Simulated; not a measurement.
# Real and imaginary parts of ε for Al₂O₃

Corundum (Al₂O₃), space group R3̄c (No. 167), a = 4.760 Å and c = 12.996 Å. The response was computed with PBE, from independent transitions between the bands, on a mesh of 6 × 6 × 6 k-points, with Gaussian lines of 0.17 eV full width.

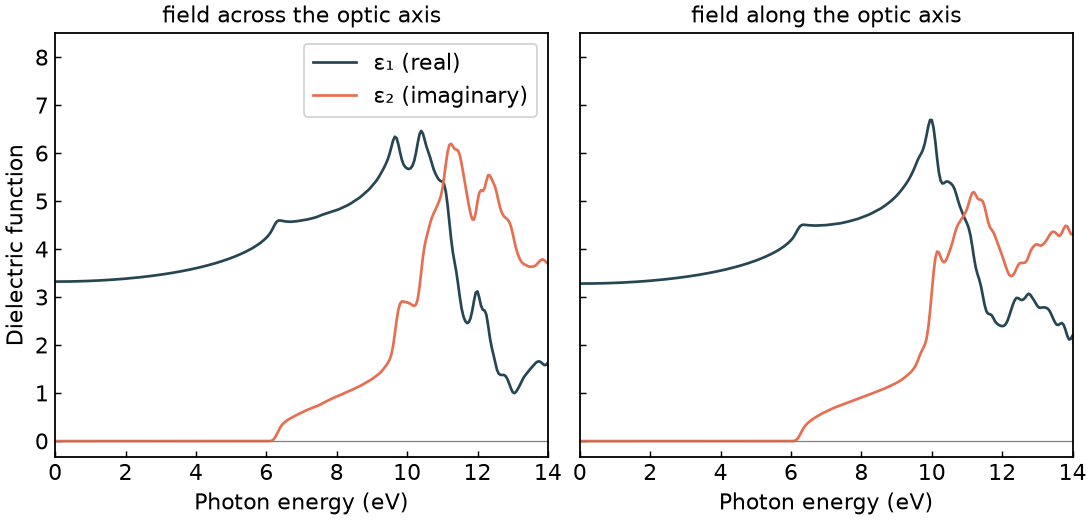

The curve of ε₁ starts from ε∞ = 3.33 with the field across the optic axis, which gives a refractive index of 1.82 for light well below the gap. ε₂ is largest at 11.2 eV, where it reaches 6.20, with a further clear peak at 12.3 eV. This ε₁ stays positive throughout the range shown. With the field along the optic axis, ε₁ starts from 3.28 (an index of 1.81). ε₂ is largest at 11.2 eV, where it reaches 5.19. This ε₁ stays positive throughout the range shown. The smallest vertical gap on the mesh is 6.22 eV.

Small bumps, above all near the onset, can be left over from the k-mesh. The attraction between electron and hole is left out; with a gap this wide it binds excitons that shape the first part of a measured spectrum. Local fields are left out too. Since PBE tends to underestimate gaps, a measured spectrum probably starts at higher energy, and what the run absorbs below the true gap is an error of the functional.

Measured cost: 23 s on 4 threads of Arm Neoverse V1, shared host (SCF and optical response, PBE, Al2O3, 10 atoms, k-mesh 6×6×6, cutoff 420 eV, dense mesh 6×6×6).
